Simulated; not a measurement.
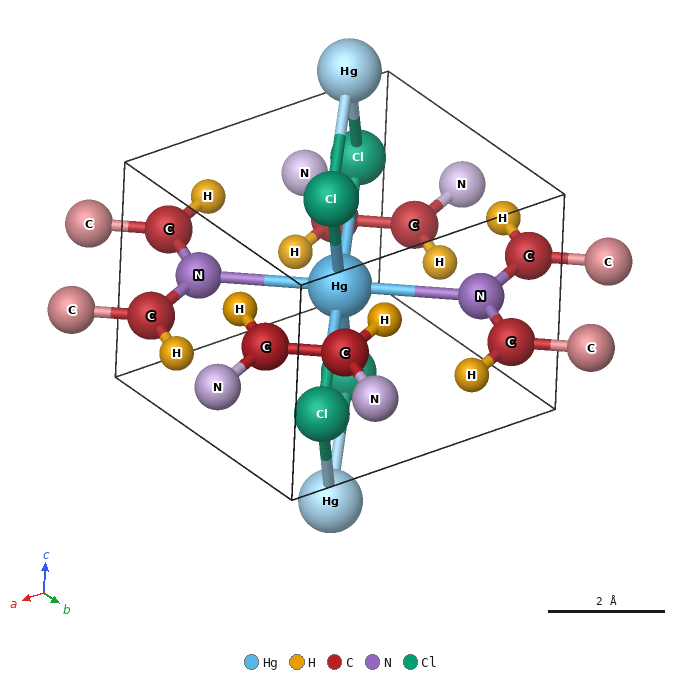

**Figure 1.** The structure (ball-and-stick view of the cell of the calculation, seen at an oblique angle; neighbours outside the cell are drawn fainter).

**HgH$_{4}$C$_{4}$N$_{2}$Cl$_{2}$: single-point calculation**

System: HgH$_{4}$C$_{4}$N$_{2}$Cl$_{2}$ (13 atoms in the cell).
Method: DFT PBE+D3(BJ), spin-orbit coupling, plane waves, PAW.

The structure derives from an entry of the Crystallography Open Database.

Input
```yaml
crystal:
  lattice:
    - [5.834963311, -3.8574098284, -0.1799927551]
    - [5.834963311, 3.8574098284, -0.1799927551]
    - [-0.1805445012, 0.0, 3.8631113674]
  atoms:
    - { symbol: Hg, position: [0.5, 0.5, 0.5] }
    - { symbol: H, position: [0.3235459502, -0.0051477239, 0.2936573669] }
    - { symbol: H, position: [1.0051477239, 0.6764540498, 0.7063426331] }
    - { symbol: H, position: [0.6764540498, 1.0051477239, 0.7063426331] }
    - { symbol: H, position: [-0.0051477239, 0.3235459502, 0.2936573669] }
    - { symbol: C, position: [0.1787130285, 0.9980646698, 0.3873703503] }
    - { symbol: C, position: [0.0019353302, 0.8212869715, 0.6126296497] }
    - { symbol: C, position: [0.8212869715, 0.0019353302, 0.6126296497] }
    - { symbol: C, position: [0.9980646698, 0.1787130285, 0.3873703503] }
    - { symbol: "N", position: [0.1790660871, 0.8209339129, 0.5] }
    - { symbol: "N", position: [0.8209339129, 0.1790660871, 0.5] }
    - { symbol: Cl, position: [0.6612871443, 0.6612871443, 0.0638728667] }
    - { symbol: Cl, position: [0.3387128557, 0.3387128557, 0.9361271333] }
basis:
  ecutwfc: 420
kpoints:
  mp_grid: { grid: [4, 4, 6] }
hamiltonian:
  xc: pbe
  dispersion: d3bj
scf:
  occupations: { method: gaussian, width: 0.02 }
output:
  forces: true
  stress: true
  eigenvalues: true
magnetization:
  noncollinear: true
  spin_orbit: true
```

Hardware: 2 threads of Arm Neoverse N1, 24 GiB of memory available, shared host.

Run as:
```bash
dft run input.yaml --threads 2 --pin off --max-ram 5120MiB --backend cpu --events-out ev --progress --plain --runs-dir out
```

Output
```
Engine: dft, aarch64-unknown-linux-gnu
Pseudopotentials: kind: paw_fr
Pseudopotential: Hg, paw_fr, valence charge 20, recommended cutoff 420 eV (normal), Hg.paw#standard-fr
Pseudopotential: H, paw_fr, valence charge 1, recommended cutoff 420 eV (normal), H.paw#standard-fr
Pseudopotential: C, paw_fr, valence charge 4, recommended cutoff 420 eV (normal), C.paw#standard-fr
Pseudopotential: N, paw_fr, valence charge 5, recommended cutoff 420 eV (normal), N.paw#standard-fr
Pseudopotential: Cl, paw_fr, valence charge 7, recommended cutoff 420 eV (normal), Cl.paw#standard-fr
Functional definition: PBE
  parameter kappa = 0.804
  parameter beta = 0.06672455060314922
  exchange = pbe_x(kappa = kappa, mu = beta*pi^2/3)
  correlation = pbe_c(beta = beta)
non-collinear run that drives no moment, with spin-orbit: no starting moment large enough to seed its density (crystal.atoms[].spin), no starting occupations that ask for one, no magnetisation constraint and no magnetic field, so the semilocal B_xc is pinned to zero
Crystal: 13 atoms, lattice volume = 173.650 Å³
Basis set: ecut = 420 eV, 3399 PW (Γ), exchange–correlation on 96×96×54 points (8 copies of the dense FFT grid, shifted against one another)
Bands: 90, of which v1, the nominal top of the filled ones, is band 64 counted from 1 (63 counted from 0)
Symmetry: 4 space group operations + 4 with time reversal
Magnetic group: BNS 12.59 (UNI 66), of the structure as read, at distance tolerance 5.6e-5 Å
k-points: 34 of 96
Projection manifold: j_resolved (fully-relativistic pseudo-atomic orbitals)
Non-local potential: Hg, projectors of the file, l = 0: 3, l = 1: 4, l = 2: 4, l = 3: 2
Non-local potential: H, projectors of the file, l = 0: 2, l = 1: 2
Non-local potential: C, projectors of the file, l = 0: 2, l = 1: 4, l = 2: 2
Non-local potential: N, projectors of the file, l = 0: 2, l = 1: 4, l = 2: 2
Non-local potential: Cl, projectors of the file, l = 0: 2, l = 1: 4, l = 2: 4
PAW form: soft (Blöchl's): semilocal exchange-correlation on the pseudo side does not see the compensation charge
PAW one-centre angular grid: Hg, 590 points (default); XC on 64 Gauss nodes
PAW one-centre angular grid: H, 110 points (default); XC on 64 Gauss nodes
PAW one-centre angular grid: C, 110 points (default); XC on 64 Gauss nodes
PAW one-centre angular grid: N, 110 points (default); XC on 64 Gauss nodes
PAW one-centre angular grid: Cl, 110 points (default); XC on 64 Gauss nodes
Initial density: superposition of atomic densities (chi_scale 0.1, normalization cell, long waves kept (reshape's long-wave potential 0.21 eV rms))
Initial wavefunctions: pseudopotential atomic-orbital guess
Functional: x = pbe(κ = 0.804, μ = 0.2195149727645171), c = pbe(β = 0.06672455060314922)
SCF iter   1: F=—  HF=-17856.750682 eV  |F-HF|=—  |Δ(HF+E_count)|=         —  Δρ=9.91e-2  dr2=1.62e1  dr2_m=0.00e0 (ungated)  ethr=3.10e-3  |M|=0.00e0 ∫|m|=0.00e0 μB  |m|>n=0.0e0 m-floor=0.0e0 τ_xc=0.0e0  β_m=0.30  ⟨swp⟩=7.4  Hψ=7996  notcnv=0  defer=352
preconditioner: auto → Resta (q_TF=auto, 2.310 Å⁻¹)  ε∞=3.2  [insulator: Δε(μ)=1.442 eV  Ē_g=14.377 eV  σ=0.020 eV  W_gap=1.00  n_scr=36 (ndim 8)  ℏωp=21.1 eV  f_vac=0.017  D(μ)=0.00/eV (n_scr^D=0)  ε∞_Penn≈3.2]
spin=Noncollinear: Resta preconditioning applied to the charge; magnetization (m_x, m_y, m_z) channels mix plain (no charge-response kernel on spin).
SCF iter   2: F=—  HF=-17853.314032 eV  |F-HF|=—  |Δ(HF+E_count)|=    3.44e0  Δρ=6.36e-2  dr2=6.09e0  dr2_m=0.00e0 (ungated)  ethr=3.10e-3  |M|=0.00e0 ∫|m|=0.00e0 μB  |m|>n=0.0e0 m-floor=0.0e0 τ_xc=0.0e0  β_m=0.53  ⟨swp⟩=3.0  Hψ=3267  notcnv=0  defer=680
SCF iter   3: F=—  HF=-17851.290392 eV  |F-HF|=—  |Δ(HF+E_count)|=    2.02e0  Δρ=1.30e-2  dr2=2.30e-1  dr2_m=0.00e0 (ungated)  ethr=3.10e-3  |M|=0.00e0 ∫|m|=0.00e0 μB  |m|>n=0.0e0 m-floor=0.0e0 τ_xc=0.0e0  β_m=0.66  ⟨swp⟩=3.0  Hψ=2869  notcnv=0  defer=680
SCF iter   4: F=—  HF=-17851.249469 eV  |F-HF|=—  |Δ(HF+E_count)|=   4.09e-2  Δρ=2.84e-3  dr2=1.79e-2  dr2_m=0.00e0 (ungated)  ethr=3.60e-4  |M|=0.00e0 ∫|m|=0.00e0 μB  |m|>n=0.0e0 m-floor=0.0e0 τ_xc=0.0e0  β_m=0.70  ⟨swp⟩=2.0  Hψ=2571  notcnv=0  defer=680
SCF iter   5: F=—  HF=-17851.254973 eV  |F-HF|=—  |Δ(HF+E_count)|=   5.50e-3  Δρ=1.32e-3  dr2=3.68e-3  dr2_m=0.00e0 (ungated)  ethr=2.79e-5  |M|=0.00e0 ∫|m|=0.00e0 μB  |m|>n=0.0e0 m-floor=0.0e0 τ_xc=0.0e0  β_m=0.74  ⟨swp⟩=2.0  Hψ=2244  notcnv=0  defer=680
SCF iter   6: F=—  HF=-17851.256848 eV  |F-HF|=—  |Δ(HF+E_count)|=   1.87e-3  Δρ=6.76e-4  dr2=7.70e-4  dr2_m=0.00e0 (ungated)  ethr=5.74e-6  |M|=0.00e0 ∫|m|=0.00e0 μB  |m|>n=0.0e0 m-floor=0.0e0 τ_xc=0.0e0  β_m=0.75  ⟨swp⟩=2.0  Hψ=2244  notcnv=0  defer=680
SCF iter   7: F=—  HF=-17851.257206 eV  |F-HF|=—  |Δ(HF+E_count)|=   3.58e-4  Δρ=1.31e-4  dr2=3.37e-5  dr2_m=0.00e0 (ungated)  ethr=1.20e-6  |M|=0.00e0 ∫|m|=0.00e0 μB  |m|>n=0.0e0 m-floor=0.0e0 τ_xc=0.0e0  β_m=0.75  ⟨swp⟩=2.0  Hψ=2132  notcnv=0  defer=680
SCF iter   8: F=—  HF=-17851.257237 eV  |F-HF|=—  |Δ(HF+E_count)|=   3.12e-5  Δρ=4.39e-5  dr2=2.60e-6  dr2_m=0.00e0 (ungated)  ethr=5.26e-8  |M|=0.00e0 ∫|m|=0.00e0 μB  |m|>n=0.0e0 m-floor=0.0e0 τ_xc=0.0e0  β_m=0.88  ⟨swp⟩=2.0  Hψ=1993  notcnv=0  defer=680
SCF iter   9: F=—  HF=-17851.257243 eV  |F-HF|=—  |Δ(HF+E_count)|=   5.88e-6  Δρ=7.47e-6  dr2=1.01e-7  dr2_m=0.00e0 (ungated)  ethr=4.06e-9  |M|=0.00e0 ∫|m|=0.00e0 μB  |m|>n=0.0e0 m-floor=0.0e0 τ_xc=0.0e0  β_m=0.94  ⟨swp⟩=2.0  Hψ=2142  notcnv=0  defer=680
SCF iter  10: F=-17851.257243 eV  HF=-17851.257243 eV  |F-HF|=5.05e-9  |Δ(HF+E_count)|=   1.94e-7  Δρ=1.83e-6  dr2=7.91e-9  dr2_m=0.00e0 (ungated)  ethr=1.56e-10  |M|=0.00e0 ∫|m|=0.00e0 μB  |m|>n=0.0e0 m-floor=0.0e0 τ_xc=0.0e0  ⟨swp⟩=15.7  Hψ=9407  notcnv=0
SCF 1 converged in 10 iterations: F = -17851.257243 eV  dr2 = 7.91e-9
  greatest PAW one-centre occupation: 1.000 electrons in one spin orbital (limit 2), on the Hg atom at site 0 (counted from 0), in its partial waves of l = 0
```

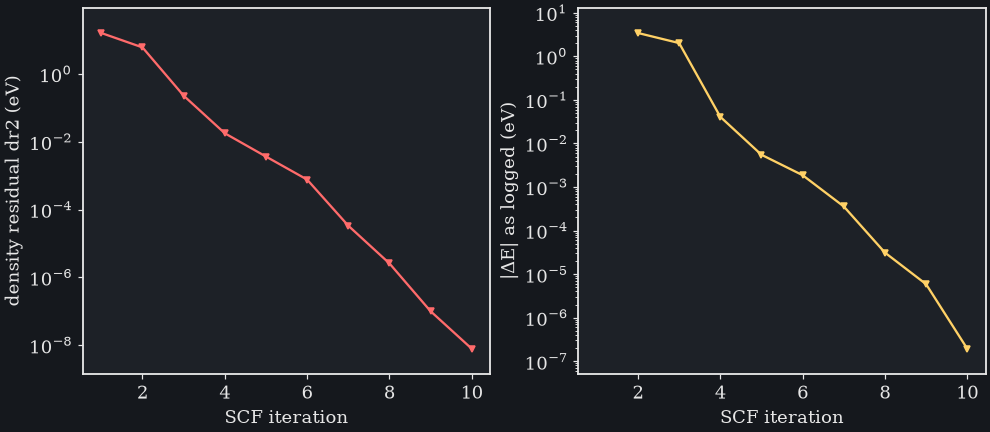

**Figure 2.** Convergence of the self-consistent field: density residual dr2 and size of the energy change against the SCF iteration. The residual falls at every step.

```
SCF converged after 10 iterations
Magnetization: |M| = 0.0000 μB,  M = (+0.0000, +0.0000, +0.0000) μB
Absolute magnetization: 0.0000 μB (∫|m|)
  site 0: m = (+0.0000, +0.0000, +0.0000) μB, |m| = 0.0000 μB  (R = 1.02 Å)
  site 1: m = (+0.0000, +0.0000, +0.0000) μB, |m| = 0.0000 μB  (R = 0.45 Å)
  site 2: m = (+0.0000, +0.0000, +0.0000) μB, |m| = 0.0000 μB  (R = 0.45 Å)
  site 3: m = (+0.0000, +0.0000, +0.0000) μB, |m| = 0.0000 μB  (R = 0.45 Å)
  site 4: m = (+0.0000, +0.0000, +0.0000) μB, |m| = 0.0000 μB  (R = 0.45 Å)
  site 5: m = (+0.0000, +0.0000, +0.0000) μB, |m| = 0.0000 μB  (R = 0.45 Å)
  site 6: m = (+0.0000, +0.0000, +0.0000) μB, |m| = 0.0000 μB  (R = 0.45 Å)
  site 7: m = (+0.0000, +0.0000, +0.0000) μB, |m| = 0.0000 μB  (R = 0.45 Å)
  site 8: m = (+0.0000, +0.0000, +0.0000) μB, |m| = 0.0000 μB  (R = 0.45 Å)
  site 9: m = (+0.0000, +0.0000, +0.0000) μB, |m| = 0.0000 μB  (R = 0.55 Å)
  site 10: m = (+0.0000, +0.0000, +0.0000) μB, |m| = 0.0000 μB  (R = 0.55 Å)
  site 11: m = (+0.0000, +0.0000, +0.0000) μB, |m| = 0.0000 μB  (R = 1.08 Å)
  site 12: m = (+0.0000, +0.0000, +0.0000) μB, |m| = 0.0000 μB  (R = 1.08 Å)
Free energy (F): -17851.257243 eV
Harris-Foulkes:  -17851.257243 eV  (|F-HF|=5.05e-9)
Internal energy: -17851.257243 eV  (E = F + TS)
E sigma→0 (E₀):  -17851.257243 eV
Fermi energy:    4.016447 eV
--- Per-component energies (eV) ---
  E_band       = -778.544591
  E_kinetic    = 1600.183081
  E_local      = -6365.498567  (includes V_loc(G=0)·N_el)
  E_nonlocal   = 326.349618
  E_hartree    = 2545.845301
  E_xc         = -777.407456
  E_vxc        = -935.700469  (∫ρ·V_xc dr)
  E_paw        = -11947.636044  (= ΣΔE_a)
  E_vpaw       = -495.564736  (= ΣTr[D̂ρ^β])
  E_aug_tail   = -0.004063  (compensation charges beyond the density's cutoff)
  E_ewald      = -3231.599138
  E_disp       = -1.489974  (pairwise vdW)
  E_smearing   = -0.000000  (= −TS)
  E_closure    = 0.000000  (closes the sum)
  Σ components = -17851.257243   (vs F -17851.257243, Δ=0.00e0)
--- Forces (eV/Å), atoms counted from 1 ---
  atom   1  Hg     0.00000000     0.00000000     0.00000000
  atom   2  H      0.00941859     0.00193244    -0.00348953
  atom   3  H     -0.00941859     0.00193244     0.00348953
  atom   4  H     -0.00941859    -0.00193244     0.00348953
  atom   5  H      0.00941859    -0.00193244    -0.00348953
  atom   6  C     -0.00870480    -0.01486685     0.00734871
  atom   7  C      0.00870480    -0.01486685    -0.00734871
  atom   8  C      0.00870480     0.01486685    -0.00734871
  atom   9  C     -0.00870480     0.01486685     0.00734871
  atom  10  N     -0.00000000    -0.00246722    -0.00000000
  atom  11  N      0.00000000     0.00246722     0.00000000
  atom  12  Cl    -0.03645569     0.00000000     0.00444720
  atom  13  Cl     0.03645569    -0.00000000    -0.00444720
  max |Σ_I F_I| component: 6.94e-18 eV/Å
--- Stress (GPa, compression-positive) ---
       -0.170472      -0.000000      -0.017278
       -0.000000      -0.218364      -0.000000
       -0.017280      -0.000000      -0.130975
  P = ⅓ Tr σ = -0.1733 GPa (-1.733 kbar)
--- Band table (eV; the first three rows and the last of 34) ---
  k-point 0: bands = ["-109.6310", "-109.6310", "-71.7387", "-71.7387", "-53.5219", "-53.5219", "-53.5014", "-53.5014", "-16.7777", "-16.7777", "-14.8737", "-14.8737", "-11.2921", "-11.2921", "-10.7304", "-10.7304", "-10.4400", "-10.4400", "-8.3943", "-8.3943", "-8.2984", "-8.2984", "-5.2241", "-5.2241", "-4.8424", "-4.8424", "-3.5727", "-3.5727", "-3.2835", "-3.2835", "-2.9329", "-2.9329", "-2.4820", "-2.4820", "-2.2523", "-2.2523", "-1.8737", "-1.8737", "-1.6114", "-1.6114", "-1.3600", "-1.3600", "-1.2662", "-1.2662", "-0.5748", "-0.5748", "-0.5726", "-0.5726", "-0.0836", "-0.0836", "1.0805", "1.0805", "1.3636", "1.3636", "1.6068", "1.6068", "1.7057", "1.7057", "1.8401", "1.8401", "2.7412", "2.7412", "2.8747", "2.8747", "5.4639", "5.4639", "5.6022", "5.6022", "6.4304", "6.4304", "9.3541", "9.3541", "9.6766", "9.6766", "9.8519", "9.8519", "10.6186", "10.6186", "10.7305", "10.7305", "11.5809", "11.5809", "12.1019", "12.1019", "12.3305", "12.3305", "12.4078", "12.4078", "13.1463", "13.1463"]
  k-point 1: bands = ["-109.6310", "-109.6310", "-71.7387", "-71.7387", "-53.5221", "-53.5221", "-53.5014", "-53.5014", "-16.7586", "-16.7586", "-14.8605", "-14.8605", "-11.2971", "-11.2971", "-10.6620", "-10.6620", "-10.4343", "-10.4343", "-8.3936", "-8.3936", "-8.2858", "-8.2858", "-5.2254", "-5.2254", "-4.8494", "-4.8494", "-3.5807", "-3.5807", "-3.2208", "-3.2208", "-2.9616", "-2.9616", "-2.5101", "-2.5101", "-2.4578", "-2.4578", "-1.7439", "-1.7439", "-1.5502", "-1.5502", "-1.4345", "-1.4345", "-1.2989", "-1.2989", "-0.6551", "-0.6551", "-0.5169", "-0.5169", "-0.2064", "-0.2064", "0.9562", "0.9562", "1.1874", "1.1874", "1.6368", "1.6368", "1.7220", "1.7220", "1.8380", "1.8380", "2.4350", "2.4350", "2.7889", "2.7889", "5.4003", "5.4003", "5.9748", "5.9748", "6.4917", "6.4917", "9.5247", "9.5247", "9.6763", "9.6763", "10.1089", "10.1089", "10.8079", "10.8079", "10.9673", "10.9673", "11.4801", "11.4801", "11.5448", "11.5448", "12.4325", "12.4325", "12.6454", "12.6454", "12.7061", "12.7061"]
  k-point 2: bands = ["-109.6310", "-109.6310", "-71.7388", "-71.7388", "-53.5226", "-53.5226", "-53.5015", "-53.5015", "-16.7197", "-16.7197", "-14.8338", "-14.8338", "-11.3081", "-11.3081", "-10.5185", "-10.5185", "-10.4238", "-10.4238", "-8.3933", "-8.3933", "-8.2595", "-8.2595", "-5.2328", "-5.2328", "-4.8633", "-4.8633", "-3.5842", "-3.5842", "-3.1167", "-3.1167", "-3.0185", "-3.0185", "-2.9177", "-2.9177", "-2.4308", "-2.4308", "-1.6640", "-1.6640", "-1.4519", "-1.4519", "-1.4251", "-1.4251", "-1.3280", "-1.3280", "-0.6648", "-0.6648", "-0.4371", "-0.4371", "-0.4127", "-0.4127", "0.6484", "0.6484", "0.7461", "0.7461", "1.2920", "1.2920", "1.6327", "1.6327", "1.9383", "1.9383", "2.5050", "2.5050", "2.5890", "2.5890", "5.3838", "5.3838", "6.2743", "6.2743", "6.5352", "6.5352", "9.3410", "9.3410", "9.5276", "9.5276", "10.7346", "10.7346", "11.1624", "11.1624", "11.3200", "11.3200", "11.4429", "11.4429", "11.7792", "11.7792", "11.9343", "11.9343", "12.2586", "12.2586", "12.9053", "12.9053"]
  k-point 33: bands = ["-109.6310", "-109.6310", "-71.7388", "-71.7388", "-53.5229", "-53.5229", "-53.5015", "-53.5015", "-16.6985", "-16.6985", "-14.8219", "-14.8219", "-11.3246", "-11.3246", "-10.4606", "-10.4606", "-10.4083", "-10.4083", "-8.3691", "-8.3691", "-8.2382", "-8.2382", "-5.1243", "-5.1243", "-4.8522", "-4.8522", "-3.6863", "-3.6863", "-3.1491", "-3.1491", "-3.0920", "-3.0920", "-3.0025", "-3.0025", "-2.6364", "-2.6364", "-1.7616", "-1.7616", "-1.5397", "-1.5397", "-1.2791", "-1.2791", "-1.2224", "-1.2224", "-0.6183", "-0.6183", "-0.4620", "-0.4620", "-0.3954", "-0.3954", "0.5001", "0.5001", "0.6587", "0.6587", "1.0834", "1.0834", "1.8134", "1.8134", "1.8632", "1.8632", "2.5387", "2.5387", "2.7936", "2.7936", "5.1582", "5.1582", "6.1113", "6.1113", "6.2732", "6.2732", "9.8500", "9.8500", "10.0376", "10.0376", "10.4895", "10.4895", "10.5035", "10.5035", "11.1735", "11.1735", "11.7338", "11.7338", "11.9913", "11.9913", "12.0372", "12.0372", "12.2781", "12.2781", "12.9500", "12.9500"]
```

Key numbers

```json
{"quantity": "outcome", "value": "converged"}
{"quantity": "space group (tolerance 0.01 Å)", "value": "C2/m (12)"}
{"quantity": "electrons treated", "value": "64"}
{"quantity": "free energy", "value": "−17851.2572 eV"}
{"quantity": "Fermi energy", "value": "4.016 eV"}
{"quantity": "gap on the k-point mesh", "value": "2.28 eV"}
{"quantity": "net moment of the cell", "value": "0.00 μB"}
{"quantity": "integrated absolute moment", "value": "0.00 μB"}
{"quantity": "pressure", "value": "−0.17 GPa"}
{"quantity": "largest force (length of the vector)", "value": "0.037 eV/Å"}
{"quantity": "wall time", "value": "1.7 min (CPU time 3.3 min)"}
{"quantity": "peak memory", "value": "1.3 GiB"}
```
